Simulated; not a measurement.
**W$_{2}$N$_{3}$: single-point calculation**

- system: W$_{2}$N$_{3}$ (Cm, 20 atoms in the cell)
- method: DFT PBEsol, scalar-relativistic, plane waves, PAW, no spin polarisation

The structure derives from a Materials Project entry. It belongs to a series of runs on one base structure; here: the relaxed cell repeated 2 times. Figures and captions count atoms from 1; the log counts them from 0 in places.

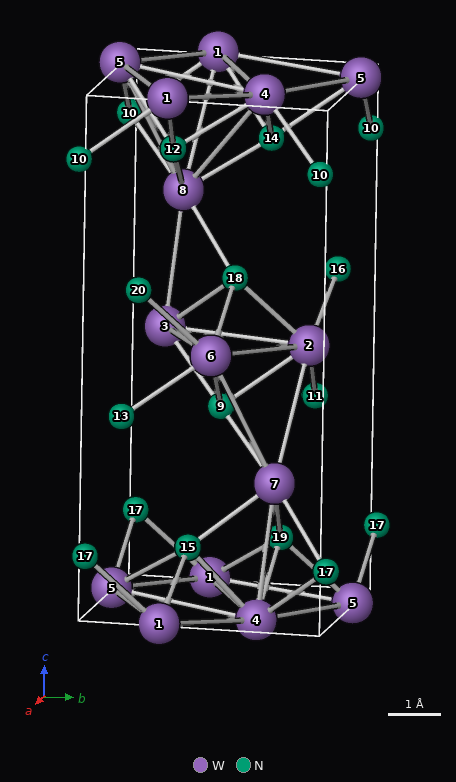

*The structure (ball-and-stick view of the cell of the calculation, seen slightly off an axis; atoms are numbered from 1 in the order of the input). An atom can appear more than once, as a periodic image.*

Near neighbours in the periodic cell (some may lie outside the picture): W has 6 N at 2.08 to 2.10 Å and 7 W at 2.84 to 2.96 Å; W has 6 N at 2.05 to 2.08 Å and 8 W at 2.72 to 2.91 Å; W has 6 N at 1.98 to 2.10 Å and 4 W at 2.72 to 2.96 Å; N has 4 W at 1.98 to 2.10 Å.

### Input
```yaml
crystal:
  lattice:
    - [-2.4890464498, 4.2829149233, -0.0008894919]
    - [-2.4890464498, -4.2829149233, -0.0008894919]
    - [1.6293423535, 0.0, 10.0915359373]
  atoms:
    - { symbol: W, position: [0.9983076217, 0.3350099584, 0.0041702968] }
    - { symbol: W, position: [0.4983076217, 0.8350099584, 0.5041702968] }
    - { symbol: W, position: [0.1688660158, 0.1688660158, 0.4920034718] }
    - { symbol: W, position: [0.6688660158, 0.6688660158, 0.9920034718] }
    - { symbol: W, position: [0.3350099584, 0.9983076217, 0.0041702968] }
    - { symbol: W, position: [0.8350099584, 0.4983076217, 0.5041702968] }
    - { symbol: W, position: [0.7531920201, 0.7531920201, 0.2615520375] }
    - { symbol: W, position: [0.2531920201, 0.2531920201, 0.7615520375] }
    - { symbol: "N", position: [0.4664750571, 0.4664750571, 0.3747429294] }
    - { symbol: "N", position: [0.9664750571, 0.9664750571, 0.8747429294] }
    - { symbol: "N", position: [0.1212372212, 0.785198195, 0.3735758459] }
    - { symbol: "N", position: [0.6212372212, 0.285198195, 0.8735758459] }
    - { symbol: "N", position: [0.785198195, 0.1212372212, 0.3735758459] }
    - { symbol: "N", position: [0.285198195, 0.6212372212, 0.8735758459] }
    - { symbol: "N", position: [0.7057822606, 0.3891984923, 0.1253719571] }
    - { symbol: "N", position: [0.2057822606, 0.8891984923, 0.6253719571] }
    - { symbol: "N", position: [0.0303961479, 0.0303961479, 0.1264653518] }
    - { symbol: "N", position: [0.5303961479, 0.5303961479, 0.6264653518] }
    - { symbol: "N", position: [0.3891984923, 0.7057822606, 0.1253719571] }
    - { symbol: "N", position: [0.8891984923, 0.2057822606, 0.6253719571] }
basis:
  ecutwfc: 420
kpoints:
  mp_grid: { grid: [9, 9, 4] }
hamiltonian:
  xc: pbesol
scf:
  occupations: { method: gaussian, width: 0.15 }
output:
  forces: true
  stress: true
  eigenvalues: true
```

Command:
```bash
dft run input.yaml --threads 2 --pin off --max-ram 5120MiB --backend cpu --events-out ev --progress --plain --runs-dir out
```

### Output
```
Engine: dft, aarch64-unknown-linux-gnu
Pseudopotentials: kind: paw
Pseudopotential: W, paw, valence charge 14, recommended cutoff 420 eV (normal), W.paw
Pseudopotential: N, paw, valence charge 5, recommended cutoff 420 eV (normal), N.paw
Functional definition: PBEsol
  exchange = pbesol_x
  correlation = pbesol_c
Crystal: 20 atoms, lattice volume = 215.147 Å³
Basis set: ecut = 420 eV, 4213 PW (Γ), exchange–correlation on 72×72×144 points (8 copies of the dense FFT grid, shifted against one another)
Bands: 106, of which v1, the nominal top of the filled ones, is band 86 counted from 1 (85 counted from 0)
Symmetry: 4 space group operations
Space group: Cm (ITA 8), of the structure as read, at distance tolerance 6.0e-5 Å
k-points: 95 of 324 (time reversal used)
Non-local potential: W, projectors of the file, l = 0: 3, l = 1: 2, l = 2: 2, l = 3: 1
Non-local potential: N, projectors of the file, l = 0: 2, l = 1: 2, l = 2: 1
PAW form: soft (Blöchl's): semilocal exchange-correlation on the pseudo side does not see the compensation charge
PAW frozen core: W, regenerated for the run's functional, and the local potential with it (the file was generated under x = pbe(κ = 0.804, μ = 0.2195149727645171), c = pbe(β = 0.06672455060314922))
PAW frozen core: N, regenerated for the run's functional, and the local potential with it (the file was generated under x = pbe(κ = 0.804, μ = 0.2195149727645171), c = pbe(β = 0.06672455060314922))
PAW one-centre angular grid: W, 590 points (default); XC on 64 Gauss nodes
PAW one-centre angular grid: N, 110 points (default); XC on 64 Gauss nodes
Initial density: superposition of atomic densities (neutral atoms: chi_scale 0, normalization atom), corrected by the library's trained network
Initial wavefunctions: pseudopotential atomic-orbital guess
Functional: x = pbesol(κ = 0.804, μ = 0.12345679012345678), c = pbesol(β = 0.046)
SCF iter   1: F=—  HF=-86606.703468 eV  |F-HF|=—  |Δ(HF+E_count)|=         —  Δρ=2.42e-2  dr2=1.98e0  ethr=1.77e-3  ⟨swp⟩=7.0  Hψ=40952  notcnv=0
preconditioner: auto → Kerker (q_TF=auto, 2.628 Å⁻¹)  [metal: Δε(μ)=0.059 eV  Ē_g=9.706 eV  σ=0.150 eV  W_gap=0.21  n_scr=62 (ndim 8)  ℏωp=26.3 eV  f_vac=0.024  D(μ)=0.37/eV (n_scr^D=0)]
SCF iter   2: F=—  HF=-86606.378772 eV  |F-HF|=—  |Δ(HF+E_count)|=   3.25e-1  Δρ=6.92e-3  dr2=1.36e-1  ethr=1.15e-3  ⟨swp⟩=2.8  Hψ=16200  notcnv=0  defer=1245
preconditioner: auto → LDOS  [metal: Δε(μ)=0.108 eV  Ē_g=9.788 eV  σ=0.150 eV  W_gap=0.37  n_scr=62 (ndim 8)  ℏωp=26.3 eV  f_vac=0.023  D(μ)=0.48/eV (n_scr^D=2)  β→1.0]
SCF iter   3: F=—  HF=-86606.405358 eV  |F-HF|=—  |Δ(HF+E_count)|=   2.66e-2  Δρ=7.25e-3  dr2=2.50e-1  ethr=7.88e-5  ⟨swp⟩=2.0  Hψ=16863  notcnv=0  defer=1245
SCF iter   4: F=—  HF=-86606.366581 eV  |F-HF|=—  |Δ(HF+E_count)|=   3.88e-2  Δρ=2.40e-3  dr2=2.59e-2  ethr=7.88e-5  ⟨swp⟩=2.0  Hψ=14528  notcnv=0  defer=1245
SCF iter   5: F=—  HF=-86606.362673 eV  |F-HF|=—  |Δ(HF+E_count)|=   3.91e-3  Δρ=5.61e-4  dr2=1.31e-3  ethr=1.51e-5  ⟨swp⟩=2.0  Hψ=12856  notcnv=0  defer=1245
SCF iter   6: F=—  HF=-86606.362460 eV  |F-HF|=—  |Δ(HF+E_count)|=   2.13e-4  Δρ=2.86e-4  dr2=2.90e-4  ethr=7.60e-7  ⟨swp⟩=2.0  Hψ=13976  notcnv=0  defer=1245
SCF iter   7: F=—  HF=-86606.362411 eV  |F-HF|=—  |Δ(HF+E_count)|=   4.90e-5  Δρ=6.49e-5  dr2=6.89e-6  ethr=1.69e-7  ⟨swp⟩=2.0  Hψ=13321  notcnv=0  defer=1245
SCF iter   8: F=—  HF=-86606.362507 eV  |F-HF|=—  |Δ(HF+E_count)|=   9.60e-5  Δρ=3.22e-5  dr2=2.19e-6  ethr=4.01e-9  ⟨swp⟩=2.3  Hψ=15197  notcnv=0  defer=1245
SCF iter   9: F=—  HF=-86606.362507 eV  |F-HF|=—  |Δ(HF+E_count)|=   2.09e-7  Δρ=1.19e-5  dr2=1.85e-7  ethr=1.27e-9  ⟨swp⟩=2.0  Hψ=13833  notcnv=0  defer=1245
SCF iter  10: F=-86606.362507 eV  HF=-86606.362507 eV  |F-HF|=1.90e-8  |Δ(HF+E_count)|=   1.35e-7  Δρ=4.75e-6  dr2=3.02e-8  ethr=5.81e-11  ⟨swp⟩=12.4  Hψ=46508  notcnv=0
SCF 1 converged in 10 iterations: F = -86606.362507 eV  dr2 = 3.02e-8
  greatest PAW one-centre occupation: 1.000 electrons in one spin orbital (limit 2), on the W atom at site 7 (counted from 0), in its partial waves of l = 0
```

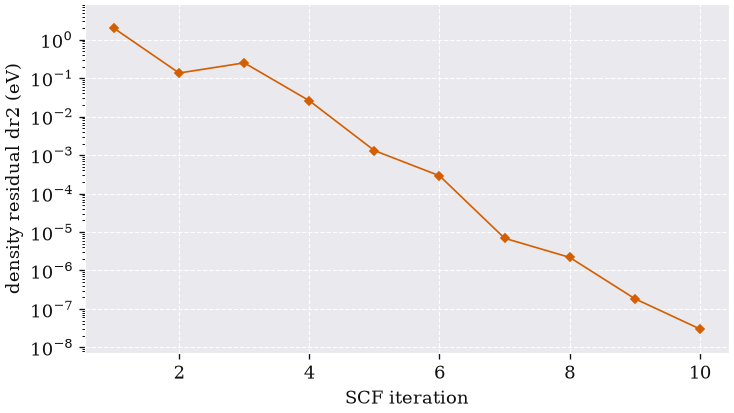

*Convergence of the self-consistent field: density residual dr2 against the SCF iteration.*

The residual falls almost steadily, with no more than small rises.

```
SCF converged after 10 iterations
Free energy (F): -86606.362507 eV
Harris-Foulkes:  -86606.362507 eV  (|F-HF|=1.90e-8)
Internal energy: -86606.356245 eV  (E = F + TS)
E sigma→0 (E₀):  -86606.359376 eV
Entropy (-TS):   -0.006262 eV (-0.313 meV/atom)
Fermi energy:    16.962349 eV
--- Per-component energies (eV) ---
  E_band       = -966.025220
  E_kinetic    = 5178.191381
  E_local      = -9582.591721  (includes V_loc(G=0)·N_el)
  E_nonlocal   = 560.533852
  E_hartree    = 3472.379319
  E_xc         = -2840.125177
  E_vxc        = -2825.978230  (∫ρ·V_xc dr)
  E_paw        = -68952.743328  (= ΣΔE_a)
  E_vpaw       = -1240.946115  (= ΣTr[D̂ρ^β])
  E_aug_tail   = 0.000718  (compensation charges beyond the density's cutoff)
  E_ewald      = -14444.112813
  E_core_change = 2.111523  (= ΣΔE_core)
  E_smearing   = -0.006262  (= −TS)
  E_closure    = 0.000000  (closes the sum)
  Σ components = -86606.362507   (vs F -86606.362507, Δ=0.00e0)
--- Forces (eV/Å), atoms counted from 1 ---
  atom   1  W      0.00402619    -0.00030741     0.00014680
  atom   2  W      0.00402619    -0.00030741     0.00014680
  atom   3  W     -0.00684102     0.00000000     0.00003285
  atom   4  W     -0.00684102     0.00000000     0.00003285
  atom   5  W      0.00402619     0.00030741     0.00014680
  atom   6  W      0.00402619     0.00030741     0.00014680
  atom   7  W     -0.00060605     0.00000000    -0.00302270
  atom   8  W     -0.00060605     0.00000000    -0.00302270
  atom   9  N      0.00543165    -0.00000000     0.00816786
  atom  10  N      0.00543165    -0.00000000     0.00816786
  atom  11  N     -0.00250656    -0.00142137     0.00097646
  atom  12  N     -0.00250656    -0.00142137     0.00097646
  atom  13  N     -0.00250656     0.00142137     0.00097646
  atom  14  N     -0.00250656     0.00142137     0.00097646
  atom  15  N      0.00100276     0.00186540    -0.00314985
  atom  16  N      0.00100276     0.00186540    -0.00314985
  atom  17  N     -0.00304289     0.00000000    -0.00114657
  atom  18  N     -0.00304289     0.00000000    -0.00114657
  atom  19  N      0.00100276    -0.00186540    -0.00314985
  atom  20  N      0.00100276    -0.00186540    -0.00314985
  max |Σ_I F_I| component: 4.35e-5 eV/Å
--- Stress (GPa, compression-positive) ---
        0.012700       0.000000      -0.005532
        0.000000       0.002502       0.000000
       -0.005532       0.000000      -0.006869
  P = ⅓ Tr σ = 0.0028 GPa (0.028 kbar)
--- Band table (eV; the first three rows and the last of 95) ---
  k-point 0: bands = ["-58.9955", "-58.9949", "-58.0175", "-58.0172", "-57.9482", "-57.9482", "-57.8984", "-57.8981", "-23.5721", "-23.4736", "-23.2195", "-23.2065", "-23.1931", "-23.1827", "-22.6472", "-22.6350", "-22.6306", "-22.6199", "-22.5312", "-22.5296", "-22.5212", "-22.5092", "-22.4273", "-22.3277", "-22.1961", "-22.1941", "-22.1728", "-22.1722", "-21.9090", "-21.9079", "-21.8866", "-21.8865", "-0.9530", "-0.2267", "1.2656", "1.2999", "1.3376", "1.4444", "1.4795", "2.1626", "2.1631", "2.2407", "2.2519", "2.5334", "7.8068", "8.7039", "8.8230", "9.1715", "9.1927", "9.3226", "9.3656", "9.8330", "9.9220", "10.1713", "10.3535", "10.5442", "10.7781", "11.1369", "11.1473", "11.3540", "11.3699", "11.6412", "11.9738", "12.0317", "12.0687", "12.1611", "12.1740", "12.2607", "12.2985", "12.4723", "12.7333", "13.4331", "13.4671", "13.5259", "13.5274", "13.7447", "13.7628", "14.0499", "14.0776", "14.9868", "15.7601", "15.7974", "15.8496", "15.8627", "16.0084", "17.1266", "17.5159", "17.5296", "17.7345", "17.8363", "18.1428", "18.3996", "18.5641", "18.5767", "18.7933", "18.8706", "18.9438", "19.3124", "19.4654", "19.5194", "19.7692", "19.9015", "20.3755", "20.4497", "21.2735", "21.2993"]
  k-point 1: bands = ["-58.9954", "-58.9950", "-58.0174", "-58.0172", "-57.9482", "-57.9482", "-57.8984", "-57.8981", "-23.5590", "-23.4897", "-23.2169", "-23.2080", "-23.1916", "-23.1843", "-22.6454", "-22.6367", "-22.6290", "-22.6214", "-22.5310", "-22.5299", "-22.5188", "-22.5105", "-22.4127", "-22.3421", "-22.1956", "-22.1942", "-22.1727", "-22.1723", "-21.9088", "-21.9080", "-21.8866", "-21.8865", "-0.8762", "-0.3833", "1.3076", "1.3565", "1.4188", "1.4564", "1.5008", "2.1765", "2.1772", "2.2311", "2.2412", "2.3658", "8.0098", "8.6048", "8.7387", "9.1917", "9.2057", "9.2619", "9.5913", "9.8614", "9.8976", "10.2500", "10.2894", "10.5223", "10.5316", "10.8732", "11.0184", "11.0992", "11.5410", "11.6876", "11.8854", "11.9750", "12.1934", "12.2132", "12.3762", "12.4208", "12.4393", "12.7651", "12.9328", "13.3339", "13.3452", "13.4647", "13.4859", "13.7712", "13.7769", "14.0463", "14.0700", "14.4448", "15.7804", "15.8207", "15.8696", "15.8943", "16.3004", "17.2667", "17.3047", "17.5198", "17.6321", "17.7631", "18.2974", "18.4152", "18.5604", "18.5727", "18.8518", "18.9706", "19.0119", "19.2666", "19.3410", "19.3947", "19.9046", "19.9689", "20.3177", "20.3477", "21.3125", "21.3536"]
  k-point 2: bands = ["-58.9952", "-58.9952", "-58.0173", "-58.0173", "-57.9482", "-57.9482", "-57.8983", "-57.8983", "-23.5259", "-23.5259", "-23.2119", "-23.2119", "-23.1879", "-23.1879", "-22.6409", "-22.6409", "-22.6252", "-22.6252", "-22.5305", "-22.5305", "-22.5141", "-22.5141", "-22.3772", "-22.3772", "-22.1948", "-22.1948", "-22.1725", "-22.1725", "-21.9084", "-21.9084", "-21.8866", "-21.8866", "-0.6634", "-0.6634", "1.3612", "1.3612", "1.4045", "1.4045", "1.9518", "1.9518", "2.2057", "2.2057", "2.2135", "2.2135", "8.4171", "8.4171", "8.8085", "8.8085", "9.2162", "9.2162", "9.9680", "9.9680", "10.0589", "10.0589", "10.3800", "10.3800", "10.5937", "10.5937", "10.7493", "10.7493", "11.6854", "11.6854", "11.9294", "11.9294", "12.2376", "12.2376", "12.5124", "12.5124", "12.9117", "12.9117", "13.1495", "13.1495", "13.4378", "13.4378", "13.5720", "13.5720", "13.8030", "13.8030", "14.0530", "14.0530", "15.7732", "15.7732", "15.9018", "15.9018", "16.8406", "16.8406", "17.5463", "17.5463", "17.5466", "17.5466", "18.4084", "18.4084", "18.5630", "18.5630", "19.0421", "19.0421", "19.1658", "19.1658", "19.1918", "19.1918", "20.1278", "20.1278", "20.1533", "20.1533", "21.3682", "21.3682"]
  k-point 94: bands = ["-58.9952", "-58.9952", "-57.9880", "-57.9880", "-57.9658", "-57.9658", "-57.9103", "-57.9103", "-23.5267", "-23.5267", "-23.2135", "-23.2135", "-23.1875", "-23.1875", "-22.8545", "-22.8545", "-22.5561", "-22.5561", "-22.4039", "-22.4039", "-22.2981", "-22.2981", "-22.2631", "-22.2631", "-22.1953", "-22.1953", "-22.1326", "-22.1326", "-22.1013", "-22.1013", "-22.0505", "-22.0505", "0.3629", "0.3629", "0.8636", "0.8636", "1.2230", "1.2230", "1.8244", "1.8244", "1.8986", "1.8986", "2.0341", "2.0341", "8.5515", "8.5515", "9.1789", "9.1789", "9.5369", "9.5369", "9.8209", "9.8209", "9.9043", "9.9043", "10.5774", "10.5774", "10.7565", "10.7565", "11.0902", "11.0902", "11.2715", "11.2715", "11.7696", "11.7696", "11.8593", "11.8593", "12.4548", "12.4548", "12.8156", "12.8156", "12.9930", "12.9930", "13.3861", "13.3861", "13.6993", "13.6993", "14.0349", "14.0349", "14.2630", "14.2630", "14.8139", "14.8139", "15.1667", "15.1667", "15.4403", "15.4403", "17.4210", "17.4210", "17.8613", "17.8613", "18.5958", "18.5958", "19.4552", "19.4552", "19.7290", "19.7290", "20.1565", "20.1565", "20.3559", "20.3559", "20.5256", "20.5256", "20.7750", "20.7750", "20.9645", "20.9645"]
```

### Summary

| quantity | value |
| --- | --- |
| outcome | converged |
| space group (tolerance 0.01 Å) | Cm (8) |
| electrons treated | 172 |
| free energy | −86606.3625 eV |
| Fermi energy | 16.962 eV |
| gap on the k-point mesh | none (metallic) |
| pressure | 0.00 GPa |
| largest force (length of the vector) | 0.010 eV/Å |
| hardware | 2 threads of Arm Neoverse V1, 24 GiB of memory available, shared host |
| wall time | 2.7 min (CPU time 5.4 min) |
| peak memory | 1.6 GiB |

### Remarks

Spin–orbit coupling is left out, which matters for W.
